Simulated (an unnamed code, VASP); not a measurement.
# CuI: VASP beside the unnamed code

Aim: how closely do two programs agree when they are given the same cell, functional and k mesh? The cell comes out of the VASP series on this material, whose earlier steps may have relaxed, scaled or displaced it; both programs get it as it stands.

Main program and level: unnamed code; plane waves, with VASP 6.6.1 beside it; relaxation of cell and atoms at PBEsol, DFT+U.

## (1) Starting point

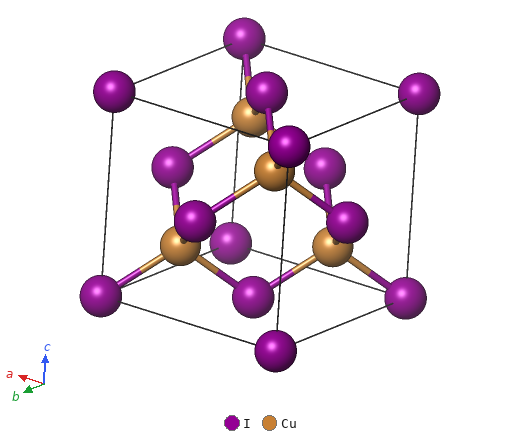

The cell as given, from a free direction (iodine purple, copper orange). This picture shows the conventional cell, with its axes. Bonds to atoms that aren't drawn are left out. Some periodic images of atoms are drawn too.

## (2) the unnamed code: relaxation of cell and atoms, PBEsol, DFT+U

The unnamed code runs on its default PAW (the set named soft_2) files.

The relaxed volume is the usual yardstick between codes: its relative difference is about their pressure difference at one cell divided by the bulk modulus.

input.yaml reads:

```yaml
crystal:
  lattice:
    - [0.0, 2.9830417674, 2.9830417674]
    - [2.9830417674, 0.0, 2.9830417674]
    - [2.9830417674, 2.9830417674, 0.0]
  atoms:
    - { symbol: I, position: [0.0, 0.0, 0.0] }
    - { symbol: Cu, position: [0.75, 0.75, 0.75] }
hamiltonian:
  xc: pbesol
  pseudopotentials: { kind: paw }
  hubbard: { sites: [{ species: Cu, l: d, u_eff: 7.0 }] }
kpoints:
  mp_grid: { grid: [6, 6, 6] }
scf:
  occupations: { method: gaussian, width: 0.03 }
relax:
  f_tol: 0.01
  max_steps: 60
  cell: { stress_tol: 0.05 }
output:
  forces: true
  stress: true
```

The run is started by

```bash
$ dft run input.yaml --threads 4 --pin off --max-ram 9216MiB --backend cpu --events-out ev --progress --plain --runs-dir out
```

Numbers of over 12 decimals in the logs are rounded to 6 here.

Output:

```text
I: projections on atomic orbitals take those of the free atom [Kr] 4d10 5s2 5p5, of charge +0.00 (hamiltonian.pseudopotentials.projection_atoms); the dataset's partial waves leave at most 9.4e-6 of an orbital's norm unspanned inside its sphere
Cu: projections on atomic orbitals take those of the free atom [Ne] 3s2 3p6 3d10 4s1, of charge +0.00 (hamiltonian.pseudopotentials.projection_atoms); the dataset's partial waves leave at most 2.0e-6 of an orbital's norm unspanned inside its sphere
Engine: dft, aarch64-unknown-linux-gnu
Pseudopotentials: kind: paw
Pseudopotential: I, paw, valence charge 17, recommended cutoff 420 eV (normal), I.paw
Pseudopotential: Cu, paw, valence charge 19, recommended cutoff 420 eV (normal), Cu.paw
Functional definition: PBEsol
  exchange = pbesol_x
  correlation = pbesol_c
Crystal: 2 atoms, lattice volume = 53.089 Å³
Basis set: ecut = 420 eV, 1037 PW (Γ), exchange–correlation on 60×60×60 points (8 copies of the dense FFT grid, shifted against one another)
Bands: 22, of which v1, the nominal top of the filled ones, is band 18 counted from 1 (17 counted from 0)
Symmetry: 24 space group operations
Space group: F-43m (ITA 216), of the structure as read, at distance tolerance 3.8e-5 Å
k-points: 16 of 216 (time reversal used)
Non-local potential: I, projectors of the file, l = 0: 2, l = 1: 2, l = 2: 2, l = 3: 2
Non-local potential: Cu, projectors of the file, l = 0: 3, l = 1: 2, l = 2: 3, l = 3: 1
PAW form: soft (Blöchl's): semilocal exchange-correlation on the pseudo side does not see the compensation charge
PAW frozen core: I, regenerated for the run's functional, and the local potential with it (the file was generated under x = pbe(κ = 0.804, μ = 0.219515), c = pbe(β = 0.066725))
PAW frozen core: Cu, regenerated for the run's functional, and the local potential with it (the file was generated under x = pbe(κ = 0.804, μ = 0.219515), c = pbe(β = 0.066725))
PAW one-centre angular grid: I, 590 points (default); XC on 64 Gauss nodes
PAW one-centre angular grid: Cu, 590 points (default); XC on 64 Gauss nodes
Initial density: superposition of atomic densities (chi_scale 0.1, normalization cell, long waves kept (reshape's long-wave potential 0.00 eV rms))
Initial wavefunctions: pseudopotential atomic-orbital guess
Functional: x = pbesol(κ = 0.804, μ = 0.123457), c = pbesol(β = 0.046)
SCF iter   1: F=—  HF=-14022.061703 eV  |F-HF|=—  |Δ(HF+E_count)|=         —  Δρ=7.26e-2  dr2=3.18e0  ethr=3.10e-3  ⟨swp⟩=5.8  Hψ=1648  notcnv=0
preconditioner: auto → none  [insulator: Δε(μ)=1.902 eV  Ē_g=12.094 eV  σ=0.030 eV  W_gap=1.00  n_scr=14 (ndim 8)  ℏωp=21.6 eV  f_vac=0.131  D(μ)=0.00/eV (n_scr^D=0)  ε∞_Penn≈4.2]
SCF iter   2: F=—  HF=-14021.652150 eV  |F-HF|=—  |Δ(HF+E_count)|=   4.10e-1  Δρ=8.52e-2  dr2=2.29e0  ethr=3.10e-3  ⟨swp⟩=3.8  Hψ=948  notcnv=0
SCF iter   3: F=—  HF=-14021.044023 eV  |F-HF|=—  |Δ(HF+E_count)|=   6.08e-1  Δρ=1.23e-2  dr2=8.31e-2  ethr=3.10e-3  ⟨swp⟩=3.0  Hψ=857  notcnv=0
SCF iter   4: F=—  HF=-14021.031684 eV  |F-HF|=—  |Δ(HF+E_count)|=   1.23e-2  Δρ=4.35e-3  dr2=4.65e-3  ethr=2.31e-4  ⟨swp⟩=3.0  Hψ=676  notcnv=0
SCF iter   5: F=—  HF=-14021.040804 eV  |F-HF|=—  |Δ(HF+E_count)|=   9.12e-3  Δρ=2.56e-3  dr2=2.01e-3  ethr=1.29e-5  ⟨swp⟩=2.1  Hψ=672  notcnv=0
SCF iter   6: F=—  HF=-14021.040902 eV  |F-HF|=—  |Δ(HF+E_count)|=   9.84e-5  Δρ=1.54e-4  dr2=6.51e-6  ethr=5.57e-6  ⟨swp⟩=2.0  Hψ=540  notcnv=0
SCF iter   7: F=—  HF=-14021.040904 eV  |F-HF|=—  |Δ(HF+E_count)|=   2.20e-6  Δρ=1.32e-5  dr2=3.99e-8  ethr=2.78e-10  ⟨swp⟩=4.0  Hψ=1707  notcnv=0
SCF iter   8: F=-14021.040904 eV  HF=-14021.040904 eV  |F-HF|=1.23e-9  |Δ(HF+E_count)|=   7.17e-9  Δρ=3.28e-6  dr2=3.50e-9  ethr=1.11e-10  ⟨swp⟩=2.8  Hψ=1328  notcnv=0
SCF 1 converged in 8 iterations: F = -14021.040904 eV  dr2 = 3.50e-9
  greatest PAW one-centre occupation: 1.000 electrons in one spin orbital (limit 2), on the Cu atom at site 1 (counted from 0), in its partial waves of l = 0
relax step   1: F+E_penalty+E_count = -14021.04090437 eV  Δ(F+E_penalty+E_count) = +0.000e0 eV  max|allowed force component| = 6.245e-17 eV/Å  Δτ_max = 0.0000 Å  P = +0.670 GPa  Ω = 53.089 Å³  (8 SCF iters, dr2 threshold 1.00e-7 eV, accepted)
[...]
relax step   2: F+E_penalty+E_count = -14021.04227244 eV  Δ(F+E_penalty+E_count) = -1.368e-3 eV  max|allowed force component| = 1.619e-17 eV/Å  Δτ_max = 0.0000 Å  P = +0.048 GPa  Ω = 53.808 Å³  energy of the carried Pulay correction = -2.234e-4 eV  (6 SCF iters, dr2 threshold 2.00e-7 eV, accepted)
[...]
relax step   3: F+E_penalty+E_count = -14021.04248539 eV  Δ(F+E_penalty+E_count) = -2.130e-4 eV  max|allowed force component| = 1.032e-17 eV/Å  Δτ_max = 0.0000 Å  P = +0.046 GPa  Ω = 53.808 Å³  stress off target by 4.58e-2 GPa  SCF on the basis re-selected at this cell (its energy is not comparable with the rows above)  (6 SCF iters)
basis re-selected at this cell: Δ(F+E_penalty+E_count) = -2.130e-4 eV, ΔP = -0.002 GPa vs the last step (what re-selecting the basis moved, of the pressure what is left beyond the Pulay correction that the steps carried, after the strain that the cell walked since its last selection, with what the two solves' SCF thresholds leave and, on support functions, any second-order correction that the steps lacked; it is no m [...]
SCF converged after 6 iterations
Free energy (F): -14021.042485 eV
Harris-Foulkes:  -14021.042485 eV  (|F-HF|=1.82e-12)
Internal energy: -14021.042485 eV  (E = F + TS)
E sigma→0 (E₀):  -14021.042485 eV
Fermi energy:    8.612287 eV
--- Per-component energies (eV) ---
  E_band       = -882.790933
  E_kinetic    = 491.309186
  E_local      = -7553.297213  (includes V_loc(G=0)·N_el)
  E_nonlocal   = 321.080648
  E_hartree    = 3514.736883
  E_xc         = -213.831941
  E_vxc        = -240.779234  (∫ρ·V_xc dr)
  E_hubbard    = 0.183825  (on-site DFT+U / exact-exchange correction)
  E_vhub       = -34.447533  (the Hubbard potential's part of the band-sum identity)
  E_paw        = -6379.102945  (= ΣΔE_a)
  E_vpaw       = -896.130925  (= ΣTr[D̂ρ^β])
  E_aug_tail   = 0.000350  (compensation charges beyond the density's cutoff)
  E_ewald      = -4202.739623
  E_core_change = 0.618344  (= ΣΔE_core)
  E_smearing   = -0.000000  (= −TS)
  E_closure    = -0.000000  (closes the sum)
  Σ components = -14021.042485   (vs F -14021.042485, Δ=0.00e0)
--- Forces (eV/Å), atoms counted from 1 ---
  atom   1  I     -0.00000000    -0.00000000     0.00000000
  atom   2  Cu     0.00000000     0.00000000    -0.00000000
  max |Σ_I F_I| component: 1.25e-17 eV/Å
--- Stress (GPa, compression-positive) ---
        0.045769      -0.000000      -0.000000
       -0.000000       0.045769       0.000000
       -0.000000       0.000000       0.045769
  P = ⅓ Tr σ = 0.0458 GPa (0.458 kbar)
Occupation matrices written to <dir>
--- Relaxed structure (2 steps of the walk, 2 accepted, 1 SCFs on fresh bases) ---
  F+E_penalty+E_count = -14021.04248539 eV   max|allowed force component| = 1.032e-17 eV/Å   (the final SCF, on the basis selected at the relaxed cell)
  cell:  # Å, volume = 53.8079 Å³
    - [0, 2.996438, 2.996438]
    - [2.996438, 0, 2.996438]
    - [2.996438, 2.996438, 0]
  atoms:
    - { symbol: I, position: [0, 0, 0] }
    - { symbol: Cu, position: [0.750000, 0.750000, 0.750000] }
```

Elapsed: 1.9 s, on 4 threads of Arm Neoverse V2, shared host; peak memory 0.37 GiB.

## (3) VASP: relaxation of cell and atoms, PBEsol, DFT+U

The same cell, functional, mesh and smearing now go to VASP, with its own data sets and cutoff.

Lines of VASP's logs that name or quote its potential files are left out.

INCAR reads:

```
SYSTEM = CuI
PREC = Accurate
ENCUT = 450
EDIFF = 1E-06
NELM = 100
ISMEAR = 0
SIGMA = 0.03
LREAL = .FALSE.
ALGO = Normal
GGA = PS
NBANDS = 15
LDAU = .TRUE.
LDAUTYPE = 2
LDAUL = -1 2
LDAUU = 0 7
LDAUJ = 0 0
LDAUPRINT = 1
LASPH = .TRUE.
LMAXMIX = 4
LORBIT = 11
LWAVE = .FALSE.
LCHARG = .FALSE.
KPAR = 4
IBRION = 2
NSW = 50
ISIF = 3
EDIFFG = -0.006
```

POSCAR reads:

```
CuI
1.0
    0.0000000000      2.9830417674      2.9830417674
    2.9830417674      0.0000000000      2.9830417674
    2.9830417674      2.9830417674      0.0000000000
I Cu
1 1
Direct
    0.0000000000      0.0000000000      0.0000000000
    0.7500000000      0.7500000000      0.7500000000
```

KPOINTS reads:

```
Automatic mesh
0
Gamma
6 6 6
0 0 0
```

The projector-augmented-wave data sets are I and Cu (PBE family, release 64).

The run is started by

```bash
$ mpirun -np 4 vasp_std
```

Output:

```text
[banner, memory and clock lines left out]
running    4 mpi-ranks, on    1 nodes
 distrk:  each k-point on    1 cores,    4 groups
 distr:  one band on    1 cores,    1 groups

 POSCAR found type information on POSCAR I Cu
 POSCAR found :  2 types and       2 ions
|                                                                             |
|               ----> ADVICE to this user running VASP <----                  |
|                                                                             |
|     You enforced a specific xc type in the INCAR file but a different       |
|     [... a line on the potential file left out ...]
|     I HOPE YOU KNOW WHAT YOU ARE DOING!                                     |
|                                                                             |

 LDA part: xc-table for (Slater+PW92), standard interpolation
 POSCAR, INCAR and KPOINTS ok, starting setup
 FFT: planning ... GRIDC
 FFT: planning ... GRID_SOFT
 FFT: planning ... GRID
 WAVECAR not read
 entering main loop
       N       E                     dE             d eps       ncg     rms          rms(c)
DAV:   1     0.954768166621E+02    0.95477E+02   -0.71117E+03   480   0.117E+03
DAV:   2     0.190250703629E+01   -0.93574E+02   -0.86472E+02   494   0.232E+02
DAV:   3    -0.439610877110E+01   -0.62986E+01   -0.62397E+01   627   0.693E+01
DAV:   4    -0.453828412025E+01   -0.14218E+00   -0.14213E+00   558   0.103E+01
DAV:   5    -0.454484696044E+01   -0.65628E-02   -0.65627E-02   739   0.234E+00    0.407E+00
DAV:   6    -0.451731600772E+01    0.27531E-01   -0.13465E-01   606   0.131E+01    0.234E+00
DAV:   7    -0.450968587289E+01    0.76301E-02   -0.55555E-02   620   0.827E+00    0.120E+00
DAV:   8    -0.450704130925E+01    0.26446E-02   -0.16497E-02   715   0.363E+00    0.138E-01
DAV:   9    -0.450719191753E+01   -0.15061E-03   -0.12484E-03   592   0.249E-01    0.727E-02
DAV:  10    -0.450731344664E+01   -0.12153E-03   -0.12560E-04   536   0.908E-02    0.107E-02
DAV:  11    -0.450732406110E+01   -0.10614E-04   -0.95596E-06   641   0.231E-02    0.109E-02
DAV:  12    -0.450732495848E+01   -0.89738E-06   -0.43388E-06   529   0.201E-02
   1 F= -.45073250E+01 E0= -.45073250E+01  d E =-.450732E+01
 curvature:   0.00 expect dE= 0.000E+00 dE for cont linesearch  0.000E+00
 trial: gam= 0.00000 g(F)=  0.115E-44 g(S)=  0.177E-04 ort = 0.000E+00 (trialstep = 0.100E+01)
 search vector abs. value=  0.177E-04
 bond charge predicted
       N       E                     dE             d eps       ncg     rms          rms(c)
DAV:   1    -0.450766258215E+01   -0.33852E-03   -0.55525E-03   480   0.194E+00    0.134E-01
DAV:   2    -0.450741447971E+01    0.24810E-03   -0.20968E-03   522   0.168E+00    0.314E-02
DAV:   3    -0.450735701790E+01    0.57462E-04   -0.24962E-04   592   0.617E-01    0.221E-02
DAV:   4    -0.450734718374E+01    0.98342E-05   -0.28139E-05   608   0.607E-02    0.851E-03
DAV:   5    -0.450734685537E+01    0.32838E-06   -0.49579E-07   345   0.193E-02
   2 F= -.45073469E+01 E0= -.45073469E+01  d E =-.218969E-04
 trial-energy change:   -0.000022  1 .order   -0.000010   -0.000018   -0.000003
 step:   1.0362(harm=  1.2134)  dis= 0.00000  next Energy=    -4.507347 (dE=-0.220E-04)
 reached required accuracy - stopping structural energy minimisation
```

(Continued in part 2 of 2.)

[Lines on the potential files, build, host, timing and source positions are cut from VASP's logs without a mark.]

[Logs are printed without paths, hosts, clocks, repeated set-up lines and the standing remarks that a program may print on its own settings, such as how far it seeks lower states.]

[Hosts, paths, dates, database ids (printed as entryN), source tags and the programs' standing remarks are cut or masked in the printed files.]
